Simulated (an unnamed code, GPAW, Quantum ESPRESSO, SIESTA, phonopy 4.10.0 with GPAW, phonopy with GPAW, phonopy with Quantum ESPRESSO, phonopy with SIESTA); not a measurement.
## C (Diamond): modes at Γ in several programs

Is this structure of C (Diamond) stable at the zone centre, and do the programs agree?

Calculated with GPAW 26.7.0; DFT LDA, scalar-relativistic, plane waves, GPAW PAW setups (first level).

## Step 1: The structure

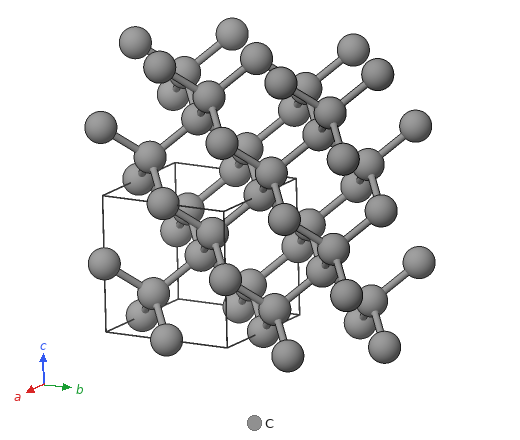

The starting structure, seen slightly off an axis (carbon grey). 1×2×2 cells are drawn. This picture shows the conventional cell, with its axes. Some periodic images of atoms are drawn too.

## Step 2: A probe with smearing

A cheap run with smearing and empty bands tells whether the crystal has a gap, which sets the smearing width and the k meshes later on.

This step: DFT LDA, scalar-relativistic, plane waves, PAW (unnamed code).

File input.yaml:

```yaml
crystal:
  lattice:
    - [-1.78337, 0.0, 1.78337]
    - [0.0, 1.78337, 1.78337]
    - [-1.78337, 1.78337, 0.0]
  atoms:
    - { symbol: C, position: [0.5, 0.5, 0.5] }
    - { symbol: C, position: [0.25, 0.25, 0.25] }
kpoints:
  mp_grid: { grid: [8, 8, 8] }
hamiltonian:
  xc: lda
scf:
  occupations: { method: gaussian, width: 0.1 }
output:
  forces: true
  stress: true
  eigenvalues: true
```

On the command line:

```console
$ dft run input.yaml --threads 2 --pin off --max-ram 5120MiB --backend cpu --events-out ev --progress --plain --runs-dir out
```

Numbers of over 12 decimals in the logs are rounded to 6 here.

Log:

```text
Engine: dft, x86_64-unknown-linux-gnu
Pseudopotentials: kind: paw
Pseudopotential: C, paw, valence charge 4, recommended cutoff 420 eV (normal), C.paw
Functional definition: SPW92
  exchange = slater_x
  correlation = pw_c
Crystal: 2 atoms, lattice volume = 11.344 Å³
Basis set: ecut = 420 eV, 229 PW (Γ)
Bands: 8, of which v1, the nominal top of the filled ones, is band 4 counted from 1 (3 counted from 0)
Symmetry: 48 space group operations
Space group: Fd-3m (ITA 227), of the structure as read, at distance tolerance 2.2e-5 Å
k-points: 29 of 512
Non-local potential: C, projectors of the file, l = 0: 2, l = 1: 2, l = 2: 1
PAW form: soft (Blöchl's): semilocal exchange-correlation on the pseudo side does not see the compensation charge
PAW frozen core: C, regenerated for the run's functional, and the local potential with it (the file was generated under x = pbe(κ = 0.804, μ = 0.219515), c = pbe(β = 0.066725))
[...]
E_ewald      = -347.961363
  E_core_change = 0.125665  (= ΣΔE_core)
  E_smearing   = -0.000000  (= −TS)
  E_closure    = -0.000000  (closes the sum)
  Σ components = -485.970505   (vs F -485.970505, Δ=0.00e0)
--- Forces (eV/Å), atoms counted from 1 ---
  atom   1  C     -0.00000000     0.00000000    -0.00000000
  atom   2  C     -0.00000000     0.00000000    -0.00000000
  max |Σ_I F_I| component: 1.64e-16 eV/Å
--- Stress (GPa, compression-positive) ---
      -13.083436       0.000000       0.000000
       -0.000000     -13.083436      -0.000000
        0.000000      -0.000000     -13.083436
  P = ⅓ Tr σ = -13.0834 GPa (-130.834 kbar)
--- Band table (eV; the first three rows and the last of 29) ---
  k-point 0: bands = ["-8.2651", "13.0625", "13.0625", "13.0625", "18.6017", "18.6017", "18.6017", "26.5600"]
  k-point 1: bands = ["-7.8334", "10.6695", "12.4102", "12.4102", "19.4551", "19.4551", "19.9006", "26.8574"]
  k-point 2: bands = ["-6.5509", "6.5226", "11.3165", "11.3165", "20.7859", "20.7859", "21.2435", "27.6114"]
  k-point 28: bands = ["1.2759", "1.2759", "4.6974", "4.6974", "23.5069", "23.5069", "25.3746", "25.3746"]
[key lines of the parts left out:]
SCF converged after 6 iterations
Free energy (F): -485.970505 eV
Fermi energy:    15.113865 eV
```

Wall time 1.3 s (2 threads of Intel Xeon Platinum 8488C (Sapphire Rapids), shared host); peak memory 0.29 GiB.

Numbers from this step:

* pressure: -13.08 GPa
* gap on the k-mesh: 4.104 eV
* volume per atom: 5.672 Å³

A gap of 4.1 eV opens on this mesh, so the crystal is taken as an insulator; the start stands at -13 GPa.

## Step 3: Relaxing the cell, GPAW LDA

A level has its own equilibrium cell, which is sought here; levels that aren't relaxed below take the first one's cell. Plane waves don't move with the atoms and converge with the cutoff; the PAW setups add fixed atomic parts.

This step: DFT LDA, scalar-relativistic, plane waves, GPAW PAW setups (GPAW 26.7.0).

File relax.py:

```python
import os
import numpy as np
from ase.io import read, write
from gpaw import GPAW, PW, FermiDirac
from ase.constraints import FixSymmetry
from ase.optimize import BFGS
from ase.filters import FrechetCellFilter

def calculator(label):
    return GPAW(mode=PW(850), xc='LDA', kpts={'size': (10, 10, 10), 'gamma': True}, occupations=FermiDirac(0.01),
                convergence={'forces': 1e-4, 'density': 1e-7}, maxiter=200, txt=label + '.txt')

atoms = read('POSCAR')
atoms.set_constraint(FixSymmetry(atoms, symprec=1e-3))
atoms.calc = calculator('relax')
opt = BFGS(FrechetCellFilter(atoms), trajectory='relax.traj')
if not opt.run(fmax=0.002, steps=80):
    raise RuntimeError('relaxation not converged')
print('cell', atoms.cell.cellpar().round(4), 'volume per atom', round(atoms.get_volume() / len(atoms), 4))
```

File POSCAR:

```
C 
 1.0000000000000000
    -1.7833699999999999    0.0000000000000000    1.7833699999999999
     0.0000000000000000    1.7833699999999999    1.7833699999999999
    -1.7833699999999999    1.7833699999999999    0.0000000000000000
 C  
   2
Direct
  0.5000000000000000  0.5000000000000000  0.4999999999999999
  0.2500000000000000  0.2500000000000000  0.2500000000000000
```

On the command line:

```console
$ mpirun -n 2 gpaw python relax.py
```

Log:

```text
[clock times left out]
Step          Energy          fmax
BFGS:    0      -20.282499        0.477515
BFGS:    1      -20.290112        0.319107
BFGS:    2      -20.295126        0.008297
BFGS:    3      -20.295207        0.000130
cell [ 2.4967  2.4967  2.4967 60.     60.     60.    ] volume per atom 5.5024
cell [ 2.4967  2.4967  2.4967 60.     60.     60.    ] volume per atom 5.5024
```

Step by step:

```tsv
step	energy less that of the first step (eV)	volume (Å³)
1	0.0000	11.34
2	-0.0076	11.23
3	-0.0126	11.00
4	-0.0127	11.00
```

```tsv
conventional cell, symmetrised	before	after	change
a (Å)	3.567	3.531	-1.0 %
b (Å)	3.567	3.531	-1.0 %
c (Å)	3.567	3.531	-1.0 %
volume (Å³/atom)	5.67	5.50	-3.0 %
```

Final coordinates:

```xyz
2
Lattice="-1.7654 0.0000 1.7654 0.0000 1.7654 1.7654 -1.7654 1.7654 0.0000" Properties=species:S:1:pos:R:3 pbc="T T T"
C    -1.7654    1.7654    1.7654
C    -0.8827    0.8827    0.8827
```

Worked out from the results:

```
volume per atom : 5.502 Å³
```

The cutoff is raised for this step, since the stress converges more slowly than the forces and a low one would shrink the cell.

## Step 4: Displaced cells, GPAW LDA (own cell)

At the zone centre all cells move alike, so single atoms of the unit cell are moved, by 0.03 Å along the few directions that symmetry leaves unlike.

File forces.py:

```python
import os
import numpy as np
from ase.io import read, write
from gpaw import GPAW, PW, FermiDirac
from glob import glob
from ase.parallel import parprint, world

def calculator(label):
    return GPAW(mode=PW(600), xc='LDA', kpts={'size': (10, 10, 10), 'gamma': True}, occupations=FermiDirac(0.01),
                convergence={'forces': 1e-4, 'density': 1e-7}, maxiter=200, txt=label + '.txt')

forces = []
for name in sorted(glob('POSCAR-*')):
    atoms = read(name, format='vasp')
    atoms.calc = calculator(name.replace('POSCAR', 'disp'))
    forces.append(atoms.get_forces())
    parprint(name, 'energy', round(atoms.get_potential_energy(), 6), 'eV  largest force', round(float(abs(forces[-1]).max()), 5), 'eV/A', flush=True)
if world.rank == 0:
    np.save('forces.npy', np.array(forces))
```

File POSCAR:

```
C 
 1.0000000000000000
    -1.7654350000000005    0.0000000000000000    1.7654350000000005
     0.0000000000000000    1.7654350000000005    1.7654350000000005
    -1.7654350000000005    1.7654350000000005    0.0000000000000000
 C  
   2
Direct
  0.5000000000000000  0.5000000000000000  0.5000000000000000
  0.2500000000000000  0.2500000000000000  0.2500000000000000
```

File displace.py:

```python
import phonopy
from phonopy.interface.calculator import read_crystal_structure, write_supercells_with_displacements

cell, info = read_crystal_structure('POSCAR', interface_mode='vasp')
ph = phonopy.Phonopy(cell, supercell_matrix=[1, 1, 1], primitive_matrix='P')
ph.generate_displacements(distance=0.03)
write_supercells_with_displacements('vasp', ph.supercell, ph.supercells_with_displacements)
ph.save('phonopy_disp.yaml')
print(len(ph.supercells_with_displacements), 'displaced supercells of', len(ph.supercell), 'atoms')
```

On the command line:

```console
$ python displace.py
$ mpirun -n 2 gpaw python forces.py
```

Log:

```text
POSCAR-001 energy -20.255619 eV  largest force 0.82409 eV/A
```

Worked out from the results:

- net force left over, by displaced cell: 0 eV/Å

The largest force component is 0.82 eV/Å. The forces are taken at 600 eV, well under the cutoff of the relaxation, so they carry a larger basis error.

## Step 5: Force constants by phonopy, GPAW LDA (own cell)

Forces over shifts give the constants, symmetry fills in the rest, and the drift of the forces is removed so that the acoustic modes vanish at Γ.

File phonons.py:

```python
import numpy as np
import phonopy

ph = phonopy.load('phonopy_disp.yaml', produce_fc=False, is_nac=False)
f = np.load('forces.npy')
ph.forces = f - f.mean(axis=1, keepdims=True)
ph.produce_force_constants()
ph.symmetrize_force_constants()
ph.run_qpoints([[0, 0, 0]])
print('THz', np.round(ph.qpoints.frequencies[0], 3))
ph.set_irreps([0, 0, 0], degeneracy_tolerance=0.05)
ph.show_irreps()
```

On the command line:

```console
$ python phonons.py
```

Log:

```text
THz [ 0.     0.     0.    39.762 39.762 39.762]

-------------------------------
  Irreducible representations
-------------------------------
q-point: [0. 0. 0.]
Point group: m-3m
Point group at q-point: m-3m

Original rotation matrices:

     1         2         3         4         5         6
 --------  --------  --------  --------  --------  --------
  1  0  0   1  1  1   0  1  0   0  0 -1   0  0  1  -1  0  0
  0  1  0   0  0 -1   1  0  0   1  1  1  -1 -1 -1   0 -1  0
  0  0  1  -1  0  0  -1 -1 -1   0 -1  0   1  0  0   1  1  1

     7         8         9        10        11        12
 --------  --------  --------  --------  --------  --------
 -1 -1 -1   0 -1  0   0  0  1  -1  0  0  -1 -1 -1   0 -1  0
  0  0  1  -1  0  0   0  1  0   0  0 -1   1  0  0   1  1  1
  0  1  0   0  0 -1  -1 -1 -1   0 -1  0   0  0  1  -1  0  0

    13        14        15        16        17        18
 --------  --------  --------  --------  --------  --------
  1  0  0   1  1  1   0  1  0   0  0 -1  -1 -1 -1   0 -1  0
 -1 -1 -1   0 -1  0   0  0  1  -1  0  0   0  1  0   0  0 -1
  0  1  0   0  0 -1   1  0  0   1  1  1   1  0  0   1  1  1

    19        20        21        22        23        24
 --------  --------  --------  --------  --------  --------
  0  0  1  -1  0  0   0  1  0   0  0 -1   1  0  0   1  1  1
  1  0  0   1  1  1  -1 -1 -1   0 -1  0   0  0  1  -1  0  0
  0  1  0   0  0 -1   0  0  1  -1  0  0  -1 -1 -1   0 -1  0

    25        26        27        28        29        30
 --------  --------  --------  --------  --------  --------
 -1  0  0  -1 -1 -1   0 -1  0   0  0  1   0  0 -1   1  0  0
  0 -1  0   0  0  1  -1  0  0  -1 -1 -1   1  1  1   0  1  0
  0  0 -1   1  0  0   1  1  1   0  1  0  -1  0  0  -1 -1 -1

    31        32        33        34        35        36
 --------  --------  --------  --------  --------  --------
  1  1  1   0  1  0   0  0 -1   1  0  0   1  1  1   0  1  0
[...]
37        38        39        40        41        42
 --------  --------  --------  --------  --------  --------
[...]
43        44        45        46        47        48
 --------  --------  --------  --------  --------  --------
[...]
Transformation matrix:

-0.500  0.000 -0.500
 0.000  0.500  0.500
 0.500  0.500  0.000

Rotation matrices after transformation matrix:

     E        C4       C4^2       C4       C4^2       C2
 --------  --------  --------  --------  --------  --------
[...]
C4^2       C2        C3        C2        C3        C4
 --------  --------  --------  --------  --------  --------
[...]
C3        C2        C3        C4        C3        C4
 --------  --------  --------  --------  --------  --------
[...]
C3        C2        C3        C2        C3        C4
 --------  --------  --------  --------  --------  --------
[...]
i        S4        sgh       S4        sgh       sgd
 --------  --------  --------  --------  --------  --------
[...]
sgh       sgd       S6        sgd       S6        S4
 --------  --------  --------  --------  --------  --------
[...]
0 -1  0  -1  0  0  -1  0  0   0  1  0   1  0  0   0 -1  0
  0  0  1   0  0  1   0 -1  0  -1  0  0   0  1  0   1  0  0

    S6        sgd       S6        S4        S6        S4
 --------  --------  --------  --------  --------  --------
  0  0  1   0  0  1   0  0  1   0  0  1   0 -1  0  -1  0  0
 -1  0  0   0  1  0   1  0  0   0 -1  0   0  0 -1   0  0 -1
  0  1  0   1  0  0   0 -1  0  -1  0  0  -1  0  0   0  1  0

    S6        sgd       S6        sgd       S6        S4
 --------  --------  --------  --------  --------  --------
  0  1  0   1  0  0   0  1  0   1  0  0   0 -1  0  -1  0  0
  0  0 -1   0  0 -1   0  0  1   0  0  1   0  0  1   0  0  1
  1  0  0   0 -1  0  -1  0  0   0  1  0   1  0  0   0 -1  0

Character table:

  1 (  -0.000): T1u
    ( 3,   0.0) ( 1,   0.0) ( 1, 180.0) ( 1,   0.0) ( 1, 180.0) ( 1, 180.0)
    ( 1, 180.0) ( 1, 180.0) ( 0,   0.0) ( 1, 180.0) ( 0,   0.0) ( 1,   0.0)
    ( 0,   0.0) ( 1, 180.0) ( 0,   0.0) ( 1,   0.0) ( 0,   0.0) ( 1,   0.0)
    ( 0,   0.0) ( 1, 180.0) ( 0,   0.0) ( 1, 180.0) ( 0,   0.0) ( 1,   0.0)
    ( 3, 180.0) ( 1, 180.0) ( 1,   0.0) ( 1, 180.0) ( 1,   0.0) ( 1,   0.0)
    ( 1,   0.0) ( 1,   0.0) ( 0,   0.0) ( 1,   0.0) ( 0,   0.0) ( 1, 180.0)
    ( 0,   0.0) ( 1,   0.0) ( 0,   0.0) ( 1, 180.0) ( 0,   0.0) ( 1, 180.0)
    ( 0,   0.0) ( 1,   0.0) ( 0,   0.0) ( 1,   0.0) ( 0,   0.0) ( 1, 180.0)

  4 (  39.762): T2g
    ( 3,   0.0) ( 1, 180.0) ( 1, 180.0) ( 1, 180.0) ( 1, 180.0) ( 1,   0.0)
    ( 1, 180.0) ( 1,   0.0) ( 0,   0.0) ( 1,   0.0) ( 0,   0.0) ( 1, 180.0)
    ( 0,   0.0) ( 1,   0.0) ( 0,   0.0) ( 1, 180.0) ( 0,   0.0) ( 1, 180.0)
    ( 0,   0.0) ( 1,   0.0) ( 0,   0.0) ( 1,   0.0) ( 0,   0.0) ( 1, 180.0)
    ( 3,   0.0) ( 1, 180.0) ( 1, 180.0) ( 1, 180.0) ( 1, 180.0) ( 1,   0.0)
    ( 1, 180.0) ( 1,   0.0) ( 0,   0.0) ( 1,   0.0) ( 0,   0.0) ( 1, 180.0)
    ( 0,   0.0) ( 1,   0.0) ( 0,   0.0) ( 1, 180.0) ( 0,   0.0) ( 1, 180.0)
    ( 0,   0.0) ( 1,   0.0) ( 0,   0.0) ( 1,   0.0) ( 0,   0.0) ( 1, 180.0)
```

Numbers from this step:

- highest optical zone-centre mode (no LO-TO term): 1326 cm⁻¹
- lowest optical zone-centre mode: 1326 cm⁻¹

No LO-TO term; unit eigenvectors of the mass-weighted matrix. Modes at Γ:

```tsv
mode	frequency (cm⁻¹)	symmetry
1	0.0	T1u
2	0.0	T1u
3	0.0	T1u
4	1326.3	T2g
5	1326.3	T2g
6	1326.3	T2g
```

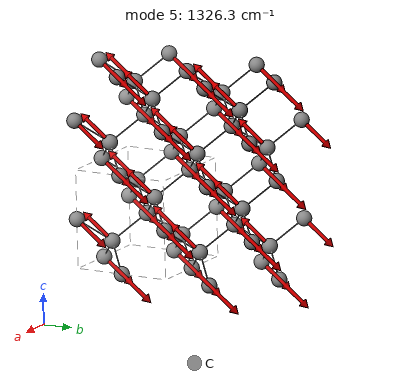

Displacement patterns of mode 5 at Γ; arrows are exaggerated. 1×2×2 conventional cells are drawn. Some periodic images of atoms are drawn too.

The lowest optical mode at Γ lies at 1326 cm⁻¹.

## Step 6: Relaxing the cell, Quantum ESPRESSO LDA

A level has its own equilibrium cell, which is sought here; levels that aren't relaxed below take the first one's cell. Plane waves with JTH PAW potentials: the basis doesn't move with the atoms and converges with the cutoff.

This step: DFT LDA, scalar-relativistic, plane waves, JTH PAW pseudopotentials (Quantum ESPRESSO 7.5).

File relax.py:

```python
import os
import numpy as np
from ase.io import read, write
from ase.calculators.espresso import Espresso, EspressoProfile
from ase.constraints import FixSymmetry
from ase.optimize import BFGS
from ase.filters import FrechetCellFilter

def calculator(label):
    return Espresso(profile=EspressoProfile(command='mpirun -n 2 pw.x -nk 2', pseudo_dir=os.path.abspath('pseudo')), directory=label,
                    pseudopotentials={'C': 'C.upf'}, kpts=(10, 10, 10),
                    input_data=dict(ecutwfc=68.0, ecutrho=340.0, occupations='smearing', smearing='gaussian', degauss=0.002, conv_thr=1e-10,
                                    mixing_beta=0.7, electron_maxstep=200, tprnfor=True, tstress=True))

atoms = read('POSCAR')
atoms.set_constraint(FixSymmetry(atoms, symprec=1e-3))
atoms.calc = calculator('relax')
opt = BFGS(FrechetCellFilter(atoms), trajectory='relax.traj')
if not opt.run(fmax=0.002, steps=80):
    raise RuntimeError('relaxation not converged')
print('cell', atoms.cell.cellpar().round(4), 'volume per atom', round(atoms.get_volume() / len(atoms), 4))
```

POSCAR is that of step 4.

On the command line:

```console
$ python relax.py
```

Log:

```text
[clock times left out]
Step          Energy          fmax
BFGS:    0     -484.991987        0.020562
BFGS:    1     -484.992000        0.013503
BFGS:    2     -484.992011        0.000040
cell [ 2.4956  2.4956  2.4956 60.     60.     60.    ] volume per atom 5.4954
```

Little changed from the start: no atom moved by 0.005 Å and no cell edge by 0.1 %.

Worked out from the results:

```
volume per atom : 5.495 Å³
```

Its volume is 0.1 % below that of the first level. The cutoff is raised for this step, since the stress converges more slowly than the forces and a low one would shrink the cell.

## Step 7: Displaced cells, Quantum ESPRESSO LDA (own cell)

File forces.py:

```python
import os
import numpy as np
from ase.io import read, write
from ase.calculators.espresso import Espresso, EspressoProfile
from glob import glob

def calculator(label):
    return Espresso(profile=EspressoProfile(command='mpirun -n 2 pw.x -nk 2', pseudo_dir=os.path.abspath('pseudo')), directory=label,
                    pseudopotentials={'C': 'C.upf'}, kpts=(10, 10, 10),
                    input_data=dict(ecutwfc=50.0, ecutrho=250.0, occupations='smearing', smearing='gaussian', degauss=0.002, conv_thr=1e-10,
                                    mixing_beta=0.7, electron_maxstep=200, tprnfor=True, tstress=False))

forces = []
for name in sorted(glob('POSCAR-*')):
    atoms = read(name, format='vasp')
    atoms.calc = calculator(name.replace('POSCAR', 'disp'))
    forces.append(atoms.get_forces())
    print(name, 'energy', round(atoms.get_potential_energy(), 6), 'eV  largest force', round(float(abs(forces[-1]).max()), 5), 'eV/A', flush=True)
np.save('forces.npy', np.array(forces))
```

File POSCAR:

```
C 
 1.0000000000000000
    -1.7646797999999990    0.0000000000000000    1.7646797999999992
     0.0000000000000000    1.7646797999999999    1.7646797999999990
    -1.7646797999999990    1.7646798000000001    0.0000000000000000
 C  
   2
Direct
  0.5000000000000001  0.5000000000000000  0.5000000000000000
  0.2500000000000001  0.2500000000000000  0.2500000000000000
```

displace.py is that of step 4.

On the command line:

```console
$ python displace.py
$ python forces.py
```

Log:

```text
POSCAR-001 energy -484.966849 eV  largest force 0.82204 eV/A
```

The largest force component is 0.82 eV/Å. The forces are taken at 50 Ry, well under the cutoff of the relaxation, so they carry a larger basis error.

[end of part 1 of 2]

[Host names and launcher messages were left out of these logs when they were recorded.]

[Logs are printed without paths, hosts, clocks, repeated set-up lines and the standing remarks that a program may print on its own settings, such as how far it seeks lower states.]

[Hosts, paths, dates, database ids (printed as entryN), source tags and the programs' standing remarks are cut or masked in the printed files.]
